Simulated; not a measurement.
# SnS (Pnma): spin-orbit coupling beyond the local functionals

Wanted: gaps of SnS (Pnma) with and without spin-orbit coupling, with cost.

Method: density functionals with and without spin-orbit coupling, plane waves, PAW, in the unnamed code.

**What was measured.**

- Gap 1.23 eV: lowest direct transition E1, y-polarised, valley on Gamma-Y; photoreflectance, Aspnes fit; 20 K; bulk crystal (exfoliated Bridgman single crystal) (“Linear dichroism of the optical properties of SnS and SnSe van der Waals crystals”, 2024, arxiv:2409.17412).

- Gap 1.16 eV: fundamental indirect gap E0 (VBM on Gamma-X to CBM on Gamma-Y); x-polarised optical absorption, Tauc plot; 20 K; bulk crystal (exfoliated Bridgman single crystal, intrinsic p-type) (“Linear dichroism of the optical properties of SnS and SnSe van der Waals crystals”, 2024, arxiv:2409.17412).

- Gap 1.39 eV: fundamental direct gap E0 on the Gamma-X line (zigzag direction), approximate; spectroscopic ellipsometry; 27 K; bulk crystal (single crystal, temperature-gradient growth) (“Anisotropic Behavior of Excitons in Single Crystal alpha-SnS”, 2020, arxiv:2007.03449).

- Gap 1.07 eV: experimental band gap of bulk SnS, quoted; ceramic (bulk SnS from earlier work) (quoted in “Enhanced Thermoelectric Performance of Tin(II) Sulfide Thin Films Prepared by Aerosol Assisted Chemical Vapor Deposition”, 2023, pmc:10131136).

- Gap 1.09 eV: fundamental indirect gap at room temperature; optical absorption; 300 K; bulk crystal (exfoliated Bridgman single crystal) (“Linear dichroism of the optical properties of SnS and SnSe van der Waals crystals”, 2024, arxiv:2409.17412).

This is a selection; 5 further reports are not listed.

### 1. Starting point

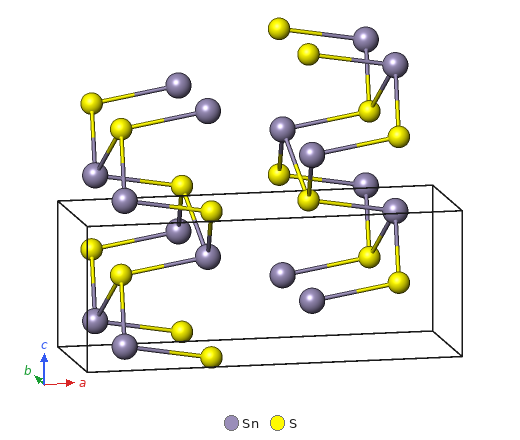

The starting structure, seen slightly off an axis (tin purple, sulfur yellow). 1×2×2 cells are drawn.

As a file:

```cif
data_structure
_symmetry_space_group_name_H-M 'P 1'
_symmetry_Int_Tables_number 1
_cell_length_a 11.2000
_cell_length_b 3.9870
_cell_length_c 4.3340
_cell_angle_alpha 90.000
_cell_angle_beta 90.000
_cell_angle_gamma 90.000
_cell_volume 193.53
loop_
_atom_site_label
_atom_site_type_symbol
_atom_site_fract_x
_atom_site_fract_y
_atom_site_fract_z
_atom_site_occupancy
Sn1 Sn 0.11940 0.25000 0.11980 1
Sn2 Sn 0.38060 0.75000 0.61980 1
Sn3 Sn 0.61940 0.25000 0.38020 1
Sn4 Sn 0.88060 0.75000 0.88020 1
S5 S 0.85080 0.25000 0.47930 1
S6 S 0.64920 0.75000 0.97930 1
S7 S 0.35080 0.25000 0.02070 1
S8 S 0.14920 0.75000 0.52070 1
```

The cell and positions come from the Crystallography Open Database and are kept as given unless a step says otherwise. The default PAW set here is soft_2. Its files were made with PBE.

### 2. HSE06, 2×4×4 mesh

This step: DFT, HSE06, plane waves, PAW.

Input file input.yaml:

```yaml
crystal:
  lattice:
    - [11.2, 0.0, 0.0]
    - [0.0, 3.987, 0.0]
    - [0.0, 0.0, 4.334]
  atoms:
    - { symbol: Sn, position: [0.1194, 0.25, 0.1198] }
    - { symbol: Sn, position: [0.3806, 0.75, 0.6198] }
    - { symbol: Sn, position: [0.6194, 0.25, 0.3802] }
    - { symbol: Sn, position: [0.8806, 0.75, 0.8802] }
    - { symbol: S, position: [0.8508, 0.25, 0.4793] }
    - { symbol: S, position: [0.6492, 0.75, 0.9793] }
    - { symbol: S, position: [0.3508, 0.25, 0.0207] }
    - { symbol: S, position: [0.1492, 0.75, 0.5207] }
kpoints:
  mp_grid: { grid: [2, 4, 4] }
  band_path:
    path:
      - [0.0, 0.0, 0.0]
      - [0.5, 0.0, 0.0]
      - [0.5, 0.5, 0.0]
      - [0.0, 0.5, 0.0]
      - [0.0, 0.0, 0.5]
      - [0.5, 0.0, 0.5]
      - [0.5, 0.5, 0.5]
      - [0.0, 0.5, 0.5]
      - [0.0, 0.0, 0.45]
      - [0.0, 0.3333333333, 0.0]
      - [0.0, 0.3, 0.0]
    npoints: 1
hamiltonian:
  xc: hse06
scf:
  occupations: { method: fixed }
  n_extra_bands: 6
output:
  eigenvalues: true
```

Started as:

```
$ dft run input.yaml --threads 3 --pin off --max-ram 92160MiB --backend cuda --events-out ev --progress --plain --runs-dir out --devices 1 --max-vram 13GiB
```

Numbers of over 12 decimals in the logs are rounded to 6 here.

Output:

```text
scf.n_extra_bands = 6 over 40 filled bands (N_el = 80.0): the run solves 46 bands
GPUs: using 1 of 1 available (devices: 1).
Engine: dft, x86_64-unknown-linux-gnu
Pseudopotentials: kind: paw
Pseudopotential: Sn, paw, valence charge 14, recommended cutoff 420 eV (normal), Sn.paw
Pseudopotential: S, paw, valence charge 6, recommended cutoff 420 eV (normal), S.paw
Functional definition: HSE06
  parameter a = 0.25
  parameter omega = 0.11/bohr
  exchange = pbe_x - a*pbe_x_sr(omega) + a*exact_x_sr(omega)
  correlation = pbe_c
davidson cushion auto → on  (no smearing: the cushion is to keep the highest requested band from converging to the state above it; pin scf.eigensolver.cushion to override)
device memory: the entry about to start is reckoned to put 2.5 GiB on a device that reports 33.3 GiB free (of which the cap on the GPU budget leaves the run 13.0 GiB)
GPU FFT provider: cuFFT
GPU libraries: cuBLAS 13.8.2, cuFFT 12.4.0, cuSOLVER 12.3.4
Crystal: 8 atoms, lattice volume = 193.532 Å³
Basis set: ecut = 420 eV, 3783 PW (Γ)
Bands: 46, of which v1, the nominal top of the filled ones, is band 40 counted from 1 (39 counted from 0)
Symmetry: 8 space group operations
Space group: Pnma (ITA 62), of the structure as read, at distance tolerance 5.8e-5 Å
k-points: 18 of 32
Non-local potential: Sn, projectors of the file, l = 0: 2, l = 1: 2, l = 2: 2, l = 3: 2
Non-local potential: S, projectors of the file, l = 0: 2, l = 1: 2, l = 2: 2
PAW form: soft (Blöchl's): semilocal exchange-correlation on the pseudo side does not see the compensation charge
PAW frozen core: Sn, regenerated for the run's functional, and the local potential with it (the file was generated under x = pbe(κ = 0.804, μ = 0.219515), c = pbe(β = 0.066725))
PAW frozen core: S, regenerated for the run's functional, and the local potential with it (the file was generated under x = pbe(κ = 0.804, μ = 0.219515), c = pbe(β = 0.066725))
PAW one-centre angular grid: Sn, 590 points (default); XC on 64 Gauss nodes
PAW one-centre angular grid: S, 110 points (default); XC on 64 Gauss nodes
Initial density: superposition of atomic densities (neutral atoms: chi_scale 0, normalization atom), corrected by the library's trained network
Initial wavefunctions: pseudopotential atomic-orbital guess
GPU buffer pool allocated for 60750 grid points (all kernels)
GPU transforms: local potential and band sums: pruned to the plane-wave sphere, on 75×27×30
Functional: x = pbe(κ = 0.804, μ = 0.219515), c = pbe(β = 0.066725), warm-up for x = pbe(κ = 0.804, μ = 0.219515) + 0.25 (exact − pbe) at short range (hse, ω = 0.207870 Å⁻¹), c = pbe(β = 0.066725); HSE06 as pw.x's `hse` composes it (authors' and Libxc's form: `xc: wpbeh`)
[...]
SCF iter   2: F=—  HF=-27727.031584 eV  |F-HF|=—  |Δ(HF+E_count)|=   1.64e-5  Δρ=2.90e-5  dr2=2.14e-6  ethr=5.66e-9  ⟨swp⟩=5.1  Hψ=3356  notcnv=0
iter 3 solved again at ethr=1.09e-10 eV; its pass at ethr=2.14e-9 eV (dr2=8.68e-8 eV) is discarded
SCF iter   3: F=—  HF=-27727.031584 eV  |F-HF|=—  |Δ(HF+E_count)|=   5.20e-7  Δρ=1.02e-5  dr2=2.14e-7  ethr=1.09e-10  ⟨swp⟩=3.9  Hψ=4550  notcnv=0
eigensolver tolerance schedule: the retry pair's looser diagonalisation over-reported the residual by 0.15 of it (diagonalisation noise at 0.16 of the residual, at the tolerance the schedule requests for it); recorded, not acted on — ethr = c·dr2/N_el stays at c = 1.0e-1
SCF iter   4: F=—  HF=-27727.031585 eV  |F-HF|=—  |Δ(HF+E_count)|=   8.47e-7  Δρ=4.38e-6  dr2=1.17e-7  ethr=9.44e-11  ⟨swp⟩=5.3  Hψ=3151  notcnv=0  defer=1
SCF iter   5: F=-27727.031585 eV  HF=-27727.031585 eV  |F-HF|=3.10e-8  |Δ(HF+E_count)|=   7.98e-9  Δρ=2.25e-6  dr2=8.07e-8  ethr=8.47e-11  ⟨swp⟩=4.0  Hψ=2701  notcnv=0
SCF 3 converged in 5 iterations: F = -27727.031585 eV  dr2 = 8.07e-8
hybrid outer 2: dexx = +5.200e-6 eV, tail = 3.06e-7 eV, Δε = 2.53e-3 eV (about 1.36e-4 eV left of the loop's levels)
the search or the solves at the SCF's close seem to have found levels that the self-consistency loop had missed (the run counts 1). By its estimate they hold under 1e-12 electrons; where the run keeps them, the occupations were computed again with them
device memory: the entry about to start is reckoned to put 1.0 GiB on a device that reports 49.1 GiB free (of which the cap on the GPU budget leaves the run 13.0 GiB)
NSCF: frozen V_eff on 11 k-points
hybrid SCF converged: 2 outer / 11 inner (+4 warm-up), last move |dexx| = 5.20e-6 eV, tail = 3.06e-7 eV
Stability not checked: this state was not tested for a lower state beside it, because the functional holds exact exchange (a hybrid, or Hartree-Fock), whose exchange loop this test does not read (fock_operator; see scf.lower_state_search)
Free energy (F): -27727.031583 eV
Frozen-core exchange: fock
Harris-Foulkes:  -27727.031583 eV  (|F-HF|=3.10e-8)
Internal energy: -27727.031583 eV  (E = F + TS)
E sigma→0 (E₀):  -27727.031583 eV
Fermi energy:    8.029883 eV
--- Per-component energies (eV) ---
  E_band       = -540.241159
  E_kinetic    = 1165.206666
  E_local      = -4292.121535  (includes V_loc(G=0)·N_el)
  E_nonlocal   = -20.644548
  E_hartree    = 2453.238264
  E_xc         = -1515.752928
  E_vxc        = -589.987792  (∫ρ·V_xc dr)
  E_exx        = -189.856992  (= α·E_x^exact, valence–valence)
  E_paw        = -19172.291962  (= ΣΔE_a)
  E_vpaw       = -1329.454916  (= ΣTr[D̂ρ^β])
  E_aug_tail   = 0.000005  (compensation charges beyond the density's cutoff)
  E_ewald      = -6155.470652
  E_core_change = 0.662098  (= ΣΔE_core)
  E_smearing   = -0.000000  (= −TS)
  E_closure    = -0.000000  (closes the sum)
  Σ components = -27727.031583   (vs F -27727.031583, Δ=-3.64e-12)
--- Band table (eV; the first three rows and the last of 18) ---
  k-point 0: bands = [... 36 lower, 5.7343, 6.6519, 6.9949, 7.3515, 9.4107, 11.4878, 11.5609, 11.6945, ... 2 higher]
  k-point 1: bands = [... 36 lower, 6.4186, 6.6869, 7.3596, 7.7070, 9.9264, 10.0062, 11.0615, 11.1997, ... 2 higher]
  k-point 2: bands = [... 36 lower, 6.9185, 6.9185, 8.0114, 8.0114, 9.9985, 9.9985, 10.4901, 10.4901, ... 2 higher]
  k-point 17: bands = [... 36 lower, 6.0616, 6.0616, 6.0616, 6.0616, 11.2141, 11.2141, 11.2141, 11.2141, ... 2 higher]
```

Run time: 40 s. Hardware: 1 × NVIDIA H100 80GB HBM3 (shared by 6 runs) with 3 threads of AMD EPYC 7R13 (Zen 3), shared host; peak memory 1.5 GiB; 58 s of CPU time.

This step gave:

* gap: 1.125 eV
* valence top at: k = (0.000, 0.000, 0.450)
* conduction bottom at: k = (0.000, 0.333, 0.000)
* least direct gap: 1.388 eV
* exact-exchange fraction: 0.25

The gap is indirect, with the least direct gap 0.26 eV higher.

### 3. HSE06+SOC, 2×4×4 mesh

The many-body steps leave out spin-orbit coupling, so its effect is taken from a two-component run, with twice the bands.

This step: DFT, HSE06 with spin-orbit coupling, plane waves, PAW.

Edit input.yaml of step 2 so:

```diff
@@ -33,4 +33,7 @@
 scf:
-  occupations: { method: fixed }
-  n_extra_bands: 6
+  occupations: { method: fermi_dirac, width: 0.02 }
+  n_extra_bands: 12
+magnetization:
+  noncollinear: true
+  spin_orbit: true
 output:
```

Output:

```text
[...]
GPUs: using 1 of 1 available (devices: 1).
[...]
non-collinear run that drives no moment, with spin-orbit: no starting moment large enough to seed its density (crystal.atoms[].spin), no starting occupations that ask for one, no magnetisation constraint and no magnetic field, so the semilocal B_xc is pinned to zero
[...]
GPU FFT provider: cuFFT
GPU libraries: cuBLAS 13.8.2, cuFFT 12.4.0, cuSOLVER 12.3.4
Crystal: 8 atoms, lattice volume = 193.532 Å³
Basis set: ecut = 420 eV, 3783 PW (Γ)
Bands: 92, of which v1, the nominal top of the filled ones, is band 80 counted from 1 (79 counted from 0)
Symmetry: 8 space group operations + 8 with time reversal
[...]
k-points: 18 of 32
Projection manifold: j_resolved (fully-relativistic pseudo-atomic orbitals)
[...]
GPU buffer pool allocated for 60750 grid points (all kernels)
[...]
SCF iter   1: F=—  HF=-27717.300525 eV  |F-HF|=—  |Δ(HF+E_count)|=         —  Δρ=2.39e-2  dr2=1.30e0  dr2_m=0.00e0 (ungated)  ethr=1.00e-1  |M|=0.00e0 ∫|m|=0.00e0 μB  |m|>n=0.0e0 m-floor=0.0e0 τ_xc=0.0e0  β_m=0.30  ⟨swp⟩=4.1  Hψ=5852  notcnv=0
[...]
SCF iter   6: F=-27717.240711 eV  HF=-27717.240733 eV  |F-HF|=2.18e-5  |Δ(HF+E_count)|=   8.13e-5  Δρ=1.70e-4  dr2=4.77e-5  dr2_m=0.00e0 (ungated)  ethr=4.86e-8  |M|=0.00e0 ∫|m|=0.00e0 μB  |m|>n=0.0e0 m-floor=0.0e0 τ_xc=0.0e0  ⟨swp⟩=5.1  Hψ=8257  notcnv=0  defer=4
eigensolver tolerance schedule calibrated: the retry pair's looser diagonalisation under-reported the residual by θ = 0.19 (0.14/decade); ethr = c·dr2/N_el runs at the constant in force after the calibration composes with the one it found (an armed cap, an earlier calibration), c = 5.1e-2
SCF 1 stopped early in 6 iterations: F = -27717.240711 eV  dr2 = 4.77e-5
[...]
GPU FFT provider: cuFFT
GPU libraries: cuBLAS 13.8.2, cuFFT 12.4.0, cuSOLVER 12.3.4
Projection manifold: j_resolved (fully-relativistic pseudo-atomic orbitals)
[...]
GPU buffer pool allocated for 60750 grid points (all kernels)
[...]
Frozen-core exchange: fock
SCF iter   1: F=—  HF=-27718.726945 eV  |F-HF|=—  |Δ(HF+E_count)|=         —  Δρ=5.05e-3  dr2=3.75e-2  dr2_m=0.00e0 (ungated)  ethr=5.96e-7  |M|=0.00e0 ∫|m|=0.00e0 μB  |m|>n=0.0e0 m-floor=0.0e0 τ_xc=0.0e0  β_m=0.30  ⟨swp⟩=10.3  Hψ=9634  notcnv=0
[...]
SCF iter   7: F=-27718.737487 eV  HF=-27718.737488 eV  |F-HF|=8.09e-7  |Δ(HF+E_count)|=   3.08e-5  Δρ=2.47e-5  dr2=6.65e-6  dr2_m=0.00e0 (ungated)  ethr=1.20e-8  |M|=0.00e0 ∫|m|=0.00e0 μB  |m|>n=0.0e0 m-floor=0.0e0 τ_xc=0.0e0  ⟨swp⟩=5.0  Hψ=5532  notcnv=0
SCF 2 stopped early in 7 iterations: F = -27718.737487 eV  dr2 = 6.65e-6
hybrid outer 1: dexx = +2.788e-2 eV, tail = 2.77e-4 eV
GPU FFT provider: cuFFT
GPU libraries: cuBLAS 13.8.2, cuFFT 12.4.0, cuSOLVER 12.3.4
Projection manifold: j_resolved (fully-relativistic pseudo-atomic orbitals)
GPU buffer pool allocated for 60750 grid points (all kernels)
[...]
Frozen-core exchange: fock
SCF iter   1: F=—  HF=-27718.736007 eV  |F-HF|=—  |Δ(HF+E_count)|=         —  Δρ=3.19e-5  dr2=3.00e-6  dr2_m=0.00e0 (ungated)  ethr=1.73e-6  |M|=0.00e0 ∫|m|=0.00e0 μB  |m|>n=0.0e0 m-floor=0.0e0 τ_xc=0.0e0  β_m=0.30  ⟨swp⟩=4.9  Hψ=3682  notcnv=0
[...]
SCF iter   5: F=-27718.736025 eV  HF=-27718.736025 eV  |F-HF|=7.29e-9  |Δ(HF+E_count)|=   3.04e-8  Δρ=5.59e-6  dr2=3.38e-8  dr2_m=0.00e0 (ungated)  ethr=1.70e-10  |M|=0.00e0 ∫|m|=0.00e0 μB  |m|>n=0.0e0 m-floor=0.0e0 τ_xc=0.0e0  ⟨swp⟩=5.8  Hψ=3726  notcnv=0  defer=33
SCF 3 converged in 5 iterations: F = -27718.736025 eV  dr2 = 3.38e-8
[...]
NSCF: frozen V_eff on 11 k-points
[...]
Magnetization: |M| = 0.0000 μB,  M = (+0.0000, +0.0000, +0.0000) μB
Absolute magnetization: 0.0000 μB (∫|m|)
  site 0: m = (+0.0000, +0.0000, +0.0000) μB, |m| = 0.0000 μB  (R = 1.08 Å)
  site 1: m = (+0.0000, +0.0000, +0.0000) μB, |m| = 0.0000 μB  (R = 1.08 Å)
  site 2: m = (+0.0000, +0.0000, +0.0000) μB, |m| = 0.0000 μB  (R = 1.08 Å)
  site 3: m = (+0.0000, +0.0000, +0.0000) μB, |m| = 0.0000 μB  (R = 1.08 Å)
  site 4: m = (+0.0000, +0.0000, +0.0000) μB, |m| = 0.0000 μB  (R = 1.08 Å)
  site 5: m = (+0.0000, +0.0000, +0.0000) μB, |m| = 0.0000 μB  (R = 1.08 Å)
  site 6: m = (+0.0000, +0.0000, +0.0000) μB, |m| = 0.0000 μB  (R = 1.08 Å)
  site 7: m = (+0.0000, +0.0000, +0.0000) μB, |m| = 0.0000 μB  (R = 1.08 Å)
Free energy (F): -27718.736023 eV
Frozen-core exchange: fock
[...]
Internal energy: -27718.736023 eV  (E = F + TS)
E sigma→0 (E₀):  -27718.736023 eV
Fermi energy:    8.716952 eV
[...]
--- Band table (eV; the first three rows and the last of 18) ---
  k-point 0: bands = [... 76 lower, 6.9935, 6.9935, 7.3512, 7.3512, 9.3846, 9.3846, 11.4746, 11.4746, ... 8 higher]
  k-point 1: bands = [... 76 lower, 7.3547, 7.3547, 7.7085, 7.7085, 9.8201, 9.8201, 10.0563, 10.0563, ... 8 higher]
  k-point 2: bands = [... 76 lower, 8.0094, 8.0094, 8.0094, 8.0094, 9.9479, 9.9479, 9.9479, 9.9479, ... 8 higher]
  k-point 17: bands = [... 76 lower, 6.0759, 6.0759, 6.0759, 6.0759, 11.1492, 11.1492, 11.1492, 11.1492, ... 8 higher]
```

Wall time 2.8 min (1 × NVIDIA H100 80GB HBM3 (shared by 6 runs) with 3 threads); peak memory 2.6 GiB; 6.4 min of CPU time.

Numbers from this step:

```yaml
gap: 1.106 eV
valence_top_at: k = (0.000, 0.000, 0.450)
conduction_bottom_at: k = (0.000, 0.333, 0.000)
least_direct_gap: 1.365 eV
exact_exchange_fraction: 0.25
```

The gap stands −0.02 eV against HSE06.

### 4. Together

Times are wall times on 1 × NVIDIA H100 80GB HBM3 (shared by 6 runs) with 3 threads of AMD EPYC 7R13 (Zen 3), shared host, good to a factor of about two.

| level | gap (eV) | with coupling (eV) | change (eV) | time | with coupling |
| --- | --- | --- | --- | --- | --- |
| HSE06 | 1.12 | 1.11 | −0.02 | 40 s | 2.8 min |

### 5. Results

| Item | Value |
| --- | --- |
| HSE06 | 1.12 eV |
| HSE06+SOC | 1.11 eV |

Spin-orbit coupling changes the gap by −0.02 eV and the least direct gap by −0.02 eV. Against experiment, by HSE06+SOC: the direct gap of 1.36 eV lies +0.13 eV from the measured 1.23 eV (direct, 20 K, 2024); the gap of 1.11 eV lies −0.05 eV from the measured 1.16 eV (indirect, 20 K, 2024); the direct gap of 1.36 eV lies −0.03 eV from the measured 1.39 eV (direct, 27 K, 2020); the gap of 1.11 eV lies +0.04 eV from the measured 1.07 eV (kind not stated, quoted 2023); the gap of 1.11 eV lies +0.02 eV from the measured 1.09 eV (indirect, 300 K, 2024). An exciton line or allowed optical edge lies below the quasiparticle gap by the binding energy; a forbidden edge can push the onset above it. The lattice is static and excitons are left out.

[Paths, hosts, dates, memory and timing lines, banners, echoed tables and standing remarks are left out of the program output.]

[Logs are printed without paths, hosts, clocks, repeated set-up lines and the standing remarks that a program may print on its own settings, such as how far it seeks lower states.]

[Runs of the session that timed out or met a known fault of the program may be left out.]

[Cells called generated may have been cut or substituted from an entry of the Crystallography Open Database or the Materials Project.]

[Hosts, paths, dates, database ids (printed as entryN), source tags and the programs' standing remarks are cut or masked in the printed files.]
